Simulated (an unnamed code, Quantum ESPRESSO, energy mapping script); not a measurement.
# MnS (Browneite): J from the energies of magnetic orders, part 2 of 3

How strongly do the moments of MnS (Browneite) couple under PBE+U (4 eV), QE, GBRV? The plan is to run several orders and fit a Heisenberg model.

PBE with U = 4 eV on Mn d, ortho-atomic projectors; plane waves, U on orthogonalised atomic orbitals unless named otherwise, collinear spin, no spin–orbit coupling.

So far. Step 3 (Parallel start in cell A (4 atoms)): The run ends ferromagnetic.

### 4. Order 2: compensated +−, cell A of 4 atoms

Level of this step: PBE with U = 4 eV on Mn d, ortho-atomic projectors, GBRV potentials (Quantum ESPRESSO).

This order reverses 8 of the 12 neighbours at 3.96 Å, 0 of the 6 neighbours at 5.60 Å and 16 of the 24 neighbours at 6.86 Å, counted for an average magnetic atom.

The input, pw.in:

```
&control
  calculation = 'scf'
  prefix = 'pw'
  outdir = './tmp/'
  pseudo_dir = './pseudo/'
  verbosity = 'low'
/
&system
  ibrav = 0
  nat = 4
  ntyp = 3
  ecutwfc = 45
  ecutrho = 360
  nbnd = 33
  occupations = 'smearing'
  smearing = 'fd'
  degauss = 0.00367493
  nspin = 2
  starting_magnetization(1) = 0.3000
  starting_magnetization(2) = -0.3000
/
&electrons
  conv_thr = 1.0e-08
  electron_maxstep = 120
  mixing_beta = 0.3
  mixing_mode = 'plain'
/
ATOMIC_SPECIES
  Mn1 54.9380 Mn.upf
  Mn2 54.9380 Mn.upf
  S 32.0600 S.upf
CELL_PARAMETERS angstrom
  0.00000000 -2.80000000 -2.80000000
  0.00000000 2.80000000 -2.80000000
  5.60000000 0.00000000 0.00000000
ATOMIC_POSITIONS crystal
  Mn1 0.50000000 0.50000000 0.50000000
  Mn2 0.00000000 0.00000000 0.00000000
  S 0.00000000 0.50000000 0.75000000
  S 0.50000000 0.00000000 0.25000000
K_POINTS automatic
  5 5 4 0 0 0
HUBBARD {ortho-atomic}
U Mn1-3d 4
U Mn2-3d 4
```

Started as:

```sh
OMP_NUM_THREADS=1 mpirun -n 4 pw.x -nk 4 -in pw.in > pw.out
```

The log of the run:

```text
[banner, memory and clock lines left out]
Program PWSCF v.7.5 starts
[...]
unit-cell volume          =     592.5578 (a.u.)^3
     number of atoms/cell      =            4
[...]
number of electrons       =        42.00
     number of Kohn-Sham states=           33
     kinetic-energy cutoff     =      45.0000  Ry
     charge density cutoff     =     360.0000  Ry
     scf convergence threshold =      1.0E-08
[...]
Exchange-correlation=  SLA  PW   PBX  PBC
[...]
Hubbard projectors: ortho-atomic
     Hubbard parameters of DFT+U (Dudarev formulation) in eV:
[...]
atomic species   magnetization
[...]
8 Sym. Ops. (no inversion) found
[...]
number of k points=    18  Fermi-Dirac smearing, width (Ry)=  0.0037
[...]
Number of occupied Hubbard levels =   10.0000
     Atomic wfc used for Hubbard projectors are orthogonalized
[...]
iteration #  1     ecut=    45.00 Ry     beta= 0.30
[...]
Number of occupied Hubbard levels =    9.9512
     total energy              =    -470.45413060 Ry
     estimated scf accuracy    <       1.07680018 Ry
     total magnetization       =     0.00 Bohr mag/cell
     absolute magnetization    =     9.50 Bohr mag/cell
     iteration #  2     ecut=    45.00 Ry     beta= 0.30
[...]
total energy              =    -470.64998492 Ry
     estimated scf accuracy    <       0.04652335 Ry
     total magnetization       =     0.00 Bohr mag/cell
     absolute magnetization    =     9.61 Bohr mag/cell
     iteration #  3     ecut=    45.00 Ry     beta= 0.30
[...]
total energy              =    -470.66747837 Ry
     estimated scf accuracy    <       0.02168743 Ry
     total magnetization       =     0.00 Bohr mag/cell
     absolute magnetization    =     9.60 Bohr mag/cell
[...]
total energy              =    -470.67044743 Ry
[...]
iteration # 11     ecut=    45.00 Ry     beta= 0.30
[...]
total energy              =    -470.67044738 Ry
     estimated scf accuracy    <       0.00000023 Ry
     total magnetization       =     0.00 Bohr mag/cell
     absolute magnetization    =     9.66 Bohr mag/cell
     iteration # 12     ecut=    45.00 Ry     beta= 0.30
[...]
Magnetic moment per site  (integrated on atomic sphere of radius R)
     atom   1 (R=0.253)  charge= 12.9106  magn=  4.2924
     atom   2 (R=0.253)  charge= 12.9112  magn= -4.2927
     atom   3 (R=0.253)  charge=  4.2452  magn= -0.0000
[...]
eigenvectors (columns):
[...]
occupation matrix ns (before diag.):
[...]
------------------------ ATOM    2 ------------------------
     Tr[ns(  2)] (up, down, total) =   0.30747  4.94715  5.25462
     Atomic magnetic moment for atom   2 =  -4.63968
     SPIN  1
     eigenvalues:
[...]
eigenvectors (columns):
[...]
occupation matrix ns (before diag.):
[...]
SPIN  2
     eigenvalues:
[...]
eigenvectors (columns):
[...]
occupation matrix ns (before diag.):
[...]
-0.000  0.000  0.000  0.995 -0.000
       0.000  0.000  0.000 -0.000  0.986
     Number of occupied Hubbard levels =   10.5092
 ------ SPIN UP ------------
          k = 0.0000 0.0000 0.0000 (  2983 PWs)   bands (ev):
   -74.9339 -69.8760 -43.6685 -43.6591 -43.6591 -38.7177 -38.7177 -38.7137
    -6.1916  -5.3370   1.2562   1.4008   1.4008   1.6015   2.1519   3.1349
     4.1797   4.1797   5.6864   6.0484   6.0484   8.8362   9.5284   9.7782
[...]
16.9287
          k = 0.1768 0.0000 0.0000 (  3015 PWs)   bands (ev):
[...]
16.1344
          k =-0.3536 0.0000-0.0000 (  2982 PWs)   bands (ev):
[...]
15.8347
          k = 0.0000 0.1414-0.1414 (  2996 PWs)   bands (ev):
[...]
k = 0.1768 0.1414-0.1414 (  3014 PWs)   bands (ev):
[...]
k =-0.3536 0.1414-0.1414 (  3008 PWs)   bands (ev):
[...]
k = 0.0000 0.2828-0.2828 (  3028 PWs)   bands (ev):
[...]
k =-0.3536 0.2828-0.2828 (  3004 PWs)   bands (ev):
[...]
------ SPIN DOWN ----------
          k = 0.0000 0.0000 0.0000 (  2983 PWs)   bands (ev):
[...]
k = 0.1768 0.0000 0.0000 (  3015 PWs)   bands (ev):
[...]
k =-0.3536 0.1414-0.4243 (  3016 PWs)   bands (ev):
[...]
k = 0.0000 0.0000-0.5657 (  3048 PWs)   bands (ev):
[...]
k = 0.1768 0.0000-0.5657 (  3029 PWs)   bands (ev):
[...]
16.4577
          k =-0.3536 0.0000-0.5657 (  3028 PWs)   bands (ev):
[...]
2.9817   3.7176   4.0594   4.6087   4.7781   9.4542   9.5337  10.1326
    10.2726  10.5499  12.8740  12.9585  13.0445  14.0110  14.1558  14.7572
    15.9079
     the Fermi energy is     7.2719 ev
!    total energy              =    -470.67044745 Ry
     estimated scf accuracy    <          2.1E-09 Ry
     smearing contrib. (-TS)   =      -0.00000000 Ry
     internal energy E=F+TS    =    -470.67044745 Ry
     The total energy is F=E-TS. E is the sum of the following terms:
     one-electron contribution =    -315.59006631 Ry
     hartree contribution      =     168.67551161 Ry
     xc contribution           =     -70.41736068 Ry
     ewald contribution        =    -253.43760863 Ry
     Hubbard energy            =       0.09907654 Ry
     total magnetization       =     0.00 Bohr mag/cell
     absolute magnetization    =     9.66 Bohr mag/cell
     convergence has been achieved in  12 iterations
```

Spin moment in the sphere by atom:

| atom | spin moment in the sphere (μB) |
| --- | --- |
| Mn1 | 4.29 |
| Mn2 | -4.29 |
| S3 | 0.00 |
| S4 | 0.00 |

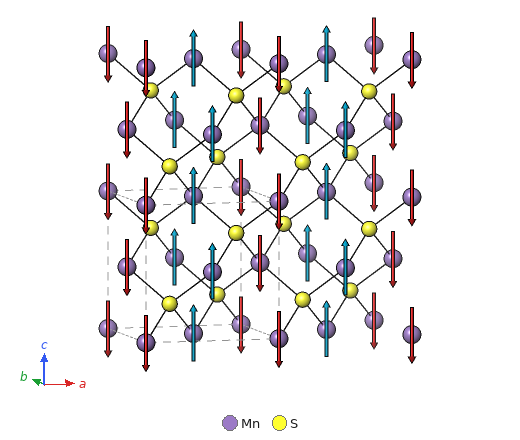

Spin moment in the sphere as arrows, the longest 4.29 μB. Up and down stand for the sign. Arrows give size and sign along the axis of quantisation, drawn up and down the page. The two directions have two colours. Bonds to atoms that aren't drawn are left out. 2×1×2 conventional cells are drawn. Some periodic images of atoms are drawn too.

The run ends antiferromagnetic, 104.08 meV a magnetic atom below the parallel order of its cell.

### 5. Order 3: parallel, cell B of 4 atoms

A new cell needs its own zero of energy.

This run holds the same structure in another cell (c 5.600 → 6.859 Å, α 90.0 → 73.2°, β 90.0 → 73.2°, γ 90.0 → 60.0°).

The input, pw.in:

```
&control
  calculation = 'scf'
  prefix = 'pw'
  outdir = './tmp/'
  pseudo_dir = './pseudo/'
  verbosity = 'low'
/
&system
  ibrav = 0
  nat = 4
  ntyp = 2
  ecutwfc = 45
  ecutrho = 360
  nbnd = 38
  occupations = 'smearing'
  smearing = 'fd'
  degauss = 0.00367493
  nspin = 2
  starting_magnetization(1) = 0.3000
/
&electrons
  conv_thr = 1.0e-08
  electron_maxstep = 120
  mixing_beta = 0.3
  mixing_mode = 'plain'
/
ATOMIC_SPECIES
  Mn 54.9380 Mn.upf
  S 32.0600 S.upf
CELL_PARAMETERS angstrom
  0.00000000 -2.80000000 -2.80000000
  -2.80000000 0.00000000 -2.80000000
  2.80000000 2.80000000 -5.60000000
ATOMIC_POSITIONS crystal
  Mn 0.50000000 0.50000000 0.50000000
  Mn 0.00000000 0.00000000 0.00000000
  S 0.12500000 0.12500000 0.62500000
  S 0.62500000 0.62500000 0.12500000
K_POINTS automatic
  6 6 6 0 0 0
HUBBARD {ortho-atomic}
U Mn-3d 4
```

The log of the run:

```text
[banner, memory and clock lines left out]
Program PWSCF v.7.5 starts
[...]
unit-cell volume          =     592.5578 (a.u.)^3
     number of atoms/cell      =            4
[...]
number of electrons       =        42.00
     number of Kohn-Sham states=           38
     kinetic-energy cutoff     =      45.0000  Ry
     charge density cutoff     =     360.0000  Ry
[...]
The total energy is F=E-TS. E is the sum of the following terms:
     one-electron contribution =    -315.49617270 Ry
     hartree contribution      =     168.64580383 Ry
     xc contribution           =     -70.45148581 Ry
     ewald contribution        =    -253.43760863 Ry
     Hubbard energy            =       0.08416909 Ry
     total magnetization       =    10.00 Bohr mag/cell
     absolute magnetization    =    10.00 Bohr mag/cell
     convergence has been achieved in  10 iterations
[key lines of the parts left out:]
!    total energy              =    -470.65529422 Ry
the Fermi energy is     7.7984 ev
```

The run ends ferromagnetic. For each magnetic atom its energy differs from the parallel run of the first cell by -0.99 meV, an error that one common reference would have brought in.

### 6. Order 4: compensated +−, cell B of 4 atoms

This order reverses 6 of the 12 neighbours at 3.96 Å, 6 of the 6 neighbours at 5.60 Å and 12 of the 24 neighbours at 6.86 Å, counted for an average magnetic atom.

pw.in, as its differences from that of step 5:

```diff
@@ -10,6 +10,6 @@
   nat = 4
-  ntyp = 2
+  ntyp = 3
   ecutwfc = 45
   ecutrho = 360
-  nbnd = 38
+  nbnd = 33
   occupations = 'smearing'
@@ -19,2 +19,3 @@
   starting_magnetization(1) = 0.3000
+  starting_magnetization(2) = -0.3000
 /
@@ -27,3 +28,4 @@
 ATOMIC_SPECIES
-  Mn 54.9380 Mn.upf
+  Mn1 54.9380 Mn.upf
+  Mn2 54.9380 Mn.upf
   S 32.0600 S.upf
@@ -34,4 +36,4 @@
 ATOMIC_POSITIONS crystal
-  Mn 0.50000000 0.50000000 0.50000000
-  Mn 0.00000000 0.00000000 0.00000000
+  Mn1 0.50000000 0.50000000 0.50000000
+  Mn2 0.00000000 0.00000000 0.00000000
   S 0.12500000 0.12500000 0.62500000
@@ -41,2 +43,3 @@
 HUBBARD {ortho-atomic}
-U Mn-3d 4
+U Mn1-3d 4
+U Mn2-3d 4
```

The log of the run:

```text
[banner, memory and clock lines left out]
Program PWSCF v.7.5 starts
[...]
unit-cell volume          =     592.5578 (a.u.)^3
     number of atoms/cell      =            4
[...]
number of electrons       =        42.00
     number of Kohn-Sham states=           33
     kinetic-energy cutoff     =      45.0000  Ry
     charge density cutoff     =     360.0000  Ry
[...]
The total energy is F=E-TS. E is the sum of the following terms:
     one-electron contribution =    -315.56572863 Ry
     hartree contribution      =     168.66530848 Ry
     xc contribution           =     -70.42469086 Ry
     ewald contribution        =    -253.43760863 Ry
     Hubbard energy            =       0.09566040 Ry
     total magnetization       =    -0.00 Bohr mag/cell
     absolute magnetization    =     9.72 Bohr mag/cell
     convergence has been achieved in  12 iterations
[key lines of the parts left out:]
!    total energy              =    -470.66705924 Ry
the Fermi energy is     7.6586 ev
```

The run ends antiferromagnetic, 80.04 meV a magnetic atom below the parallel order of its cell.

### 7. Parallel start in cell C (6 atoms)

The parallel order again, as the reference for this cell.

The input, pw.in:

```
&control
  calculation = 'scf'
  prefix = 'pw'
  outdir = './tmp/'
  pseudo_dir = './pseudo/'
  verbosity = 'low'
/
&system
  ibrav = 0
  nat = 6
  ntyp = 2
  ecutwfc = 45
  ecutrho = 360
  nbnd = 54
  occupations = 'smearing'
  smearing = 'fd'
  degauss = 0.00367493
  nspin = 2
  starting_magnetization(1) = 0.3000
/
&electrons
  conv_thr = 1.5e-08
  electron_maxstep = 120
  mixing_beta = 0.3
  mixing_mode = 'plain'
/
ATOMIC_SPECIES
  Mn 54.9380 Mn.upf
  S 32.0600 S.upf
CELL_PARAMETERS angstrom
  0.00000000 -2.80000000 -2.80000000
  -5.60000000 0.00000000 0.00000000
  2.80000000 5.60000000 -2.80000000
ATOMIC_POSITIONS crystal
  Mn 0.66666667 0.66666667 0.33333333
  Mn 0.33333333 0.33333333 0.66666667
  Mn 0.00000000 0.00000000 0.00000000
  S 0.16666667 0.41666667 0.33333333
  S 0.83333333 0.08333333 0.66666667
  S 0.50000000 0.75000000 0.00000000
K_POINTS automatic
  6 6 6 0 0 0
HUBBARD {ortho-atomic}
U Mn-3d 4
```

The log of the run:

```text
[banner, memory and clock lines left out]
Program PWSCF v.7.5 starts
[...]
unit-cell volume          =     888.8366 (a.u.)^3
     number of atoms/cell      =            6
[...]
number of electrons       =        63.00
     number of Kohn-Sham states=           54
     kinetic-energy cutoff     =      45.0000  Ry
     charge density cutoff     =     360.0000  Ry
[...]
The total energy is F=E-TS. E is the sum of the following terms:
     one-electron contribution =    -473.24369965 Ry
     hartree contribution      =     252.96778126 Ry
     xc contribution           =    -105.67696129 Ry
     ewald contribution        =    -380.15641294 Ry
     Hubbard energy            =       0.12626070 Ry
     total magnetization       =    15.00 Bohr mag/cell
     absolute magnetization    =    15.00 Bohr mag/cell
     convergence has been achieved in  11 iterations
[key lines of the parts left out:]
!    total energy              =    -705.98303192 Ry
the Fermi energy is     7.7956 ev
```

The run ends ferromagnetic. For each magnetic atom its energy differs from the parallel run of the first cell by -1.40 meV, an error that one common reference would have brought in.

### 8. Order 6: uncompensated ++−, cell C of 6 atoms

This order reverses 6.67 of the 12 neighbours at 3.96 Å, 2.67 of the 6 neighbours at 5.60 Å and 8 of the 24 neighbours at 6.86 Å, counted for an average magnetic atom.

pw.in, as its differences from that of step 7:

```diff
@@ -10,6 +10,6 @@
   nat = 6
-  ntyp = 2
+  ntyp = 3
   ecutwfc = 45
   ecutrho = 360
-  nbnd = 54
+  nbnd = 49
   occupations = 'smearing'
@@ -19,2 +19,3 @@
   starting_magnetization(1) = 0.3000
+  starting_magnetization(2) = -0.3000
 /
@@ -27,3 +28,4 @@
 ATOMIC_SPECIES
-  Mn 54.9380 Mn.upf
+  Mn1 54.9380 Mn.upf
+  Mn2 54.9380 Mn.upf
   S 32.0600 S.upf
@@ -34,5 +36,5 @@
 ATOMIC_POSITIONS crystal
-  Mn 0.66666667 0.66666667 0.33333333
-  Mn 0.33333333 0.33333333 0.66666667
-  Mn 0.00000000 0.00000000 0.00000000
+  Mn1 0.66666667 0.66666667 0.33333333
+  Mn1 0.33333333 0.33333333 0.66666667
+  Mn2 0.00000000 0.00000000 0.00000000
   S 0.16666667 0.41666667 0.33333333
@@ -43,2 +45,3 @@
 HUBBARD {ortho-atomic}
-U Mn-3d 4
+U Mn1-3d 4
+U Mn2-3d 4
```

The log of the run:

```text
[banner, memory and clock lines left out]
Program PWSCF v.7.5 starts
[...]
unit-cell volume          =     888.8366 (a.u.)^3
     number of atoms/cell      =            6
[...]
number of electrons       =        63.00
     number of Kohn-Sham states=           49
     kinetic-energy cutoff     =      45.0000  Ry
     charge density cutoff     =     360.0000  Ry
[...]
The total energy is F=E-TS. E is the sum of the following terms:
     one-electron contribution =    -473.36624638 Ry
     hartree contribution      =     253.00706512 Ry
     xc contribution           =    -105.63249886 Ry
     ewald contribution        =    -380.15641294 Ry
     Hubbard energy            =       0.14551952 Ry
     total magnetization       =     5.00 Bohr mag/cell
     absolute magnetization    =    14.54 Bohr mag/cell
     convergence has been achieved in  12 iterations
[key lines of the parts left out:]
!    total energy              =    -706.00257354 Ry
the Fermi energy is     7.7680 ev
```

The run ends ferrimagnetic, 88.63 meV a magnetic atom below the parallel order of its cell.

### 9. Order 7: parallel, cell D of 6 atoms

The parallel order again, as the reference for this cell.

This run holds the same structure in another cell (b 5.600 → 3.960 Å, c 6.859 → 9.699 Å, α 114.1 → 90.0°, β 106.8 → 90.0°, γ 90.0 → 120.0°).

The input, pw.in:

```
&control
  calculation = 'scf'
  prefix = 'pw'
  outdir = './tmp/'
  pseudo_dir = './pseudo/'
  verbosity = 'low'
/
&system
  ibrav = 0
  nat = 6
  ntyp = 2
  ecutwfc = 45
  ecutrho = 360
  nbnd = 54
  occupations = 'smearing'
  smearing = 'fd'
  degauss = 0.00367493
  nspin = 2
  starting_magnetization(1) = 0.3000
/
&electrons
  conv_thr = 1.5e-08
  electron_maxstep = 120
  mixing_beta = 0.3
  mixing_mode = 'plain'
/
ATOMIC_SPECIES
  Mn 54.9380 Mn.upf
  S 32.0600 S.upf
CELL_PARAMETERS angstrom
  0.00000000 2.80000000 2.80000000
  -2.80000000 0.00000000 -2.80000000
  -5.60000000 -5.60000000 5.60000000
ATOMIC_POSITIONS crystal
  Mn 0.00000000 0.00000000 0.00000000
  Mn 0.33333333 0.66666667 0.66666667
  Mn 0.66666667 0.33333333 0.33333333
  S 0.33333333 0.66666667 0.91666667
  S 0.66666667 0.33333333 0.58333333
  S 0.00000000 0.00000000 0.25000000
K_POINTS automatic
  6 6 3 0 0 0
HUBBARD {ortho-atomic}
U Mn-3d 4
```

The log of the run:

```text
[banner, memory and clock lines left out]
Program PWSCF v.7.5 starts
[...]
unit-cell volume          =     888.8366 (a.u.)^3
     number of atoms/cell      =            6
[...]
number of electrons       =        63.00
     number of Kohn-Sham states=           54
     kinetic-energy cutoff     =      45.0000  Ry
     charge density cutoff     =     360.0000  Ry
[...]
The total energy is F=E-TS. E is the sum of the following terms:
     one-electron contribution =    -473.24467856 Ry
     hartree contribution      =     252.96921806 Ry
     xc contribution           =    -105.67731222 Ry
     ewald contribution        =    -380.15641294 Ry
     Hubbard energy            =       0.12625125 Ry
     total magnetization       =    15.00 Bohr mag/cell
     absolute magnetization    =    15.00 Bohr mag/cell
     convergence has been achieved in  11 iterations
[key lines of the parts left out:]
!    total energy              =    -705.98293442 Ry
the Fermi energy is     7.7989 ev
```

The run ends ferromagnetic. For each magnetic atom its energy differs from the parallel run of the first cell by -0.96 meV, an error that one common reference would have brought in.

[end of part 2 of 3]

[Logs and program files are shortened in this print: banners, set-up blocks, solver, clock and traceback lines can be left out without a mark of their own.]

[Logs are printed without paths, hosts, clocks, repeated set-up lines and the standing remarks that a program may print on its own settings, such as how far it seeks lower states.]

[Hosts, paths, dates, database ids (printed as entryN), source tags and the programs' standing remarks are cut or masked in the printed files.]

[Where a cell is said to come from a database of computed structures, the database is the Materials Project.]
